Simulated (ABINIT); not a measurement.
## A GW chain in ABINIT: AgBr (Fm-3m)

Aim: the G0W0 gap of AgBr (Fm-3m) on LDA, step by step.

Program: ABINIT 10.8.3. Level of theory: LDA and many-body steps on it, plane waves. Results are calculated unless marked as measured.

The database entry behind the starting cell differs from later determinations by our own check (about 0.6 % short of the room-temperature cell), so it need not match the best structure at ambient conditions.

### Step 1. The starting structure

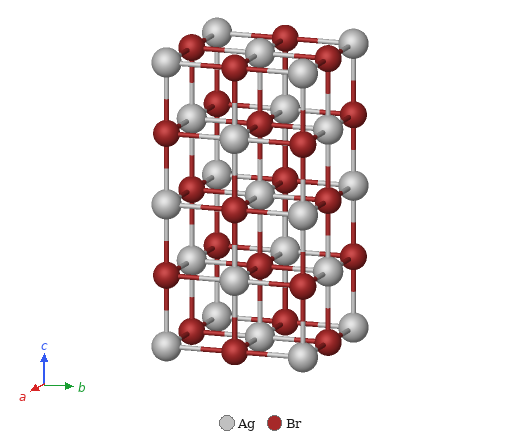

The starting structure, seen slightly off an axis (silver light grey, bromine red). 1×1×2 cells are drawn. This picture shows the conventional cell, with its axes. Some periodic images of atoms are drawn too.

Structure file:

```cif
data_structure
_symmetry_space_group_name_H-M 'Fm-3m'
_symmetry_Int_Tables_number 225
_cell_length_a 5.7403
_cell_length_b 5.7403
_cell_length_c 5.7403
_cell_angle_alpha 90.000
_cell_angle_beta 90.000
_cell_angle_gamma 90.000
_cell_volume 189.15
loop_
_atom_site_label
_atom_site_type_symbol
_atom_site_symmetry_multiplicity
_atom_site_Wyckoff_symbol
_atom_site_fract_x
_atom_site_fract_y
_atom_site_fract_z
_atom_site_occupancy
Ag1 Ag 4 a 0.00000 0.00000 0.00000 1
Br1 Br 4 b 0.50000 0.00000 0.00000 1
```

The cell and positions come from the Crystallography Open Database and are kept as given unless a step says otherwise.

### Step 2. Ground state

This step: ABINIT 10.8.3; DFT, LDA, plane waves, norm-conserving pseudopotentials.

The ground-state density comes first.

Input file run.abi:

```
acell 3*1.0 Angstrom
rprim 
  -0.000000000000 2.870150000000 2.870150000000
  2.870150000000 0.000000000000 2.870150000000
  2.870150000000 2.870150000000 0.000000000000
ntypat 2
znucl 47 35
natom 2
typat 1 2
xred 
  0.000000000000 0.000000000000 0.000000000000
  0.500000000000 0.500000000000 0.500000000000
pp_dirpath "pseudos"
pseudos "Ag.upf, Br.upf"
ecut 39
ngkpt 6 6 6
nshiftk 1
shiftk 0 0 0
kptopt 1
chksymbreak 0
nband 18
occopt 1
tolvrs 1e-10
nstep 60
prtwf 0
optforces 0
optstress 0
indata_prefix "in"
outdata_prefix "out"
tmpdata_prefix "tmp"
```

The run is started by

```
$ OMP_NUM_THREADS=1 mpirun -n 8 abinit run.abi > log
```

Numbers of over 12 decimals in the logs are rounded to 6 here.

The log of the run:

```text
.Version 10.8.3 of ABINIT. v10.8.2 released Aug 2026.

 Symmetries : space group Fm -3 m (#225); Bravais cF (face-center cubic)
================================================================================
 Values of the parameters that define the memory need of the present run
     intxc =       0    ionmov =       0      iscf =       7    lmnmax =       6
     lnmax =       6     mgfft =      45  mpssoang =       3    mqgrid =    3001
     natom =       2  nloc_mem =       1    nspden =       1   nspinor =       1
    nsppol =       1      nsym =      48    n1xccc =    2501    ntypat =       2
    occopt =       1   xclevel =       1
-    mband =          18        mffmem =           1         mkmem =           2
       mpw =        3730          nfft =       91125          nkpt =          16
================================================================================
  Rough estimation (10% accuracy) of disk space for files :
================================================================================

--------------------------------------------------------------------------------
------------- Echo of variables that govern the present computation ------------
--------------------------------------------------------------------------------
 -outvars: echo values of preprocessed input variables --------
            acell      1.8897261259E+00  1.8897261259E+00  1.8897261259E+00 Bohr

      chksymbreak           0
             ecut      3.90000000E+01 Hartree
-          fftalg         312

              ixc       -1012
              kpt      0.00000000E+00  0.00000000E+00  0.00000000E+00
                       1.66666667E-01  0.00000000E+00  0.00000000E+00
                       3.33333333E-01  0.00000000E+00  0.00000000E+00
                       5.00000000E-01  0.00000000E+00  0.00000000E+00
                       1.66666667E-01  1.66666667E-01  0.00000000E+00
                       3.33333333E-01  1.66666667E-01  0.00000000E+00
                       5.00000000E-01  1.66666667E-01  0.00000000E+00
                      -3.33333333E-01  1.66666667E-01  0.00000000E+00
                      -1.66666667E-01  1.66666667E-01  0.00000000E+00
   [... 5 further rows ...]
                      -3.33333333E-01  3.33333333E-01  1.66666667E-01
                      -3.33333333E-01  5.00000000E-01  1.66666667E-01
         kptrlatt        6    0    0      0    6    0      0    0    6
          kptrlen      4.60224474E+01
P           mkmem           2
            natom           2
            nband          18
            ngfft          45      45      45
             nkpt          16
            nstep          60
             nsym          48
           ntypat           2
              occ      2.000000  2.000000  2.000000  2.000000  2.000000  2.000000
                       2.000000  2.000000  2.000000  2.000000  2.000000  2.000000
                       2.000000  0.000000  0.000000  0.000000  0.000000  0.000000
        optforces           0
        optstress           0
            prtwf           0
            rprim     -0.0000000000E+00  2.8701500000E+00  2.8701500000E+00
[...]
spgroup         225

           tolvrs      1.00000000E-10

             xred      0.0000000000E+00  0.0000000000E+00  0.0000000000E+00
[...]
znucl       47.00000   35.00000

================================================================================

 chkinp: Checking input parameters for consistency.

================================================================================
== DATASET  1 ==================================================================
-   mpi_nproc: 8, omp_nthreads: 1 (-1 if OMP is not activated)

--- !DatasetInfo
iteration_state: {dtset: 1, }
dimensions: {natom: 2, nkpt: 16, mband: 18, nsppol: 1, nspinor: 1, nspden: 1, mpw: 3730, }
cutoff_energies: {ecut:  39.0, pawecutdg:  -1.0, }
electrons: {nelect:   2.60000000E+01, charge:   0.00000000E+00, occopt:   1.00000000E+00, tsmear:   1.00000000E-02, }

 Real(R)+Recip(G) space primitive vectors, cartesian coordinates (Bohr,Bohr^-1):
 R(1)=  0.0000000  5.4237974  5.4237974  G(1)= -0.0921863  0.0921863  0.0921863
 R(2)=  5.4237974  0.0000000  5.4237974  G(2)=  0.0921863 -0.0921863  0.0921863
 R(3)=  5.4237974  5.4237974  0.0000000  G(3)=  0.0921863  0.0921863 -0.0921863
 Unit cell volume ucvol=  3.1910998E+02 bohr^3
 Angles (23,13,12)=  6.00000000E+01  6.00000000E+01  6.00000000E+01 degrees

 getcut: wavevector=  0.0000  0.0000  0.0000  ngfft=  45  45  45
         ecut(hartree)=     39.000   => boxcut(ratio)=   2.04050

--- Pseudopotential description ------------------------------------------------
- Ag Generated using ONCVPSP code by D. R. Hamann
- 47.00000  19.00000  180309                  znucl, zion, pspdat
12 -1012 2 -1 1484                            pspcod,pspxc,lmax,lloc,mmax
     nproj     2     2     2
  pspatm : epsatm=   27.75151743
         --- l  ekb(1:nproj) -->
[...]
pspatm: atomic psp has been read  and splines computed

- Br Generated using ONCVPSP code by D. R. Hamann
- 35.00000   7.00000  180309                  znucl, zion, pspdat
12 -1012 2 -1 1084                            pspcod,pspxc,lmax,lloc,mmax
     nproj     2     2     2
  pspatm : epsatm=   10.24179696
         --- l  ekb(1:nproj) -->
[...]
2    2.423121    0.400160
 pspatm: atomic psp has been read  and splines computed

   9.87826174E+02                                ecore*ucvol(ha*bohr**3)
--------------------------------------------------------------------------------

_setup2: Arith. and geom. avg. npw (full set) are    3711.736    3711.728

================================================================================

--- !BeginCycle
iteration_state: {dtset: 1, }
solver: {iscf: 7, nstep: 60, nline: 4, wfoptalg: 0, }
tolerances: {tolvrs: 1.00E-10, }

     iter   Etot(hartree)      deltaE(h)  residm     vres2
 ETOT  1  -170.53827831890    -1.705E+02 1.430E-01 8.242E+01
 ETOT  2  -170.78114844463    -2.429E-01 1.397E-02 2.837E+01
 ETOT  3  -170.78451958716    -3.371E-03 4.877E-04 7.656E-01
 ETOT  4  -170.78472347622    -2.039E-04 8.116E-04 1.855E-02
 ETOT  5  -170.78472489615    -1.420E-06 1.471E-03 1.037E-03
 ETOT  6  -170.78472497132    -7.517E-08 6.141E-05 4.692E-05
 ETOT  7  -170.78472497483    -3.508E-09 8.132E-05 7.233E-07
 ETOT  8  -170.78472497489    -5.568E-11 4.587E-05 6.351E-09
 ETOT  9  -170.78472497490    -1.364E-11 5.918E-05 1.002E-10
 ETOT 10  -170.78472497490     1.393E-12 3.568E-05 1.302E-13

 At SCF step   10       vres2   =  1.30E-13 < tolvrs=  1.00E-10 =>converged.

--- !ResultsGS
iteration_state: {dtset: 1, }
comment   : Summary of ground state results
lattice_vectors:
- [ -0.0000000,   5.4237974,   5.4237974, ]
- [  5.4237974,   0.0000000,   5.4237974, ]
- [  5.4237974,   5.4237974,   0.0000000, ]
lattice_lengths: [   7.67041,    7.67041,    7.67041, ]
lattice_angles: [ 60.000,  60.000,  60.000, ] # degrees, (23, 13, 12)
lattice_volume:   3.1910998E+02
convergence: {deltae:  1.393E-12, res2:  1.302E-13, residm:  3.568E-05, diffor:  0.000E+00, }
etotal    :  -1.70784725E+02
entropy   :   0.00000000E+00
fermie    :   1.71975809E-01
cartesian_stress_tensor: null
pressure_GPa: null
xred      :
- [  0.0000E+00,   0.0000E+00,   0.0000E+00, Ag]
- [  5.0000E-01,   5.0000E-01,   5.0000E-01, Br]
cartesian_forces: null
force_length_stats: {min: null, max: null, mean: null, }

 Integrated electronic density in atomic spheres:
 ------------------------------------------------
 Atom  Sphere_radius  Integrated_density
    1        2.00000         16.36935508
    2        2.00000          4.19445632
================================================================================

 ----iterations are completed or convergence reached----

 Mean square residual over all n,k,spin=   12.398E-08; max=  35.683E-06
 reduced coordinates (array xred) for    2 atoms
       0.000000000000      0.000000000000      0.000000000000
       0.500000000000      0.500000000000      0.500000000000
 rms dE/dt=  0.0000E+00; max dE/dt=  0.0000E+00; dE/dt below (all hartree)
    1       0.000000000000      0.000000000000      0.000000000000
    2       0.000000000000      0.000000000000      0.000000000000

 cartesian coordinates (angstrom) at end:
    1      0.000000     0.000000     0.000000
    2      2.870150     2.870150     2.870150
 length scales=  1.889726125908  1.889726125908  1.889726125908 bohr
              =  1.000000000000  1.000000000000  1.000000000000 angstroms
 prteigrs : about to open file out_EIG
 Fermi (or HOMO) energy (hartree) =   0.17198   Average Vxc (hartree)=  -0.38957
 Eigenvalues (hartree) for nkpt=  16  k points:
 kpt#   1, nband= 18, wtk=  0.00463, kpt=  0.0000  0.0000  0.0000 (reduced coord)
  -3.13572   -1.79769   -1.79769   -1.79769   -0.38450    0.06702    0.06702    0.06705
   0.06705    0.06705    0.10100    0.10100    0.10100    0.18573    0.53415    0.53415
   0.53415    0.57336
 prteigrs : prtvol=0 or 1, do not print more k-points.

--- !EnergyTerms
iteration_state     : {dtset: 1, }
comment             : Components of total free energy in Hartree
kinetic             :  5.75385411513840E+01
hartree             :  5.20312349845832E+01
xc                  : -2.81951116999544E+01
Ewald energy        : -1.00006610757867E+02
psp_core            :  3.09556657253842E+00
local_psp           : -1.55132432206060E+02
non_local_psp       : -1.15913019523196E-01
total_energy        : -1.70784724974900E+02
total_energy_eV     : -4.64728911620564E+03
band_energy         : -1.66779085142714E+01

== END DATASET(S) ==============================================================
================================================================================

 -outvars: echo values of variables after computation  --------
           etotal     -1.7078472497E+02
            nband          18
             nkpt          16
          spgroup         225
 [... the other variables as echoed above ...]

 Calculation completed.
```

Wall time 8.7 s (8 MPI ranks of Arm Neoverse V1, shared host); peak memory 0.59 GiB.

This step gave:

- total energy: -4647.2891 eV
- gap: 0.3742 eV
- k of the valence top: 0.5, 0, 0
- k of the conduction bottom: 0, 0, 0
- least direct gap: 2.306 eV

The gap is indirect, with the least direct gap 1.93 eV higher.

[end of part 1 of 3]

[Paths, hosts, dates, memory and timing lines, banners, echoed tables and standing remarks are left out of the program output.]

[Logs are printed without paths, hosts, clocks, repeated set-up lines and the standing remarks that a program may print on its own settings, such as how far it seeks lower states.]

[Runs of the session that timed out or met a known fault of the program may be left out.]

[Hosts, paths, dates, database ids (printed as entryN), source tags and the programs' standing remarks are cut or masked in the printed files.]

[G0W0 gaps are taken among the corrected bands and points alone; a level outside them can change the order at an edge.]

[Where the unnamed code stands beside ABINIT at settings called matched, ABINIT's density can come from a denser mesh and the files from another edition; pairs whose starting gaps differed by over 0.03 eV were left out, so agreement reads better than it is.]
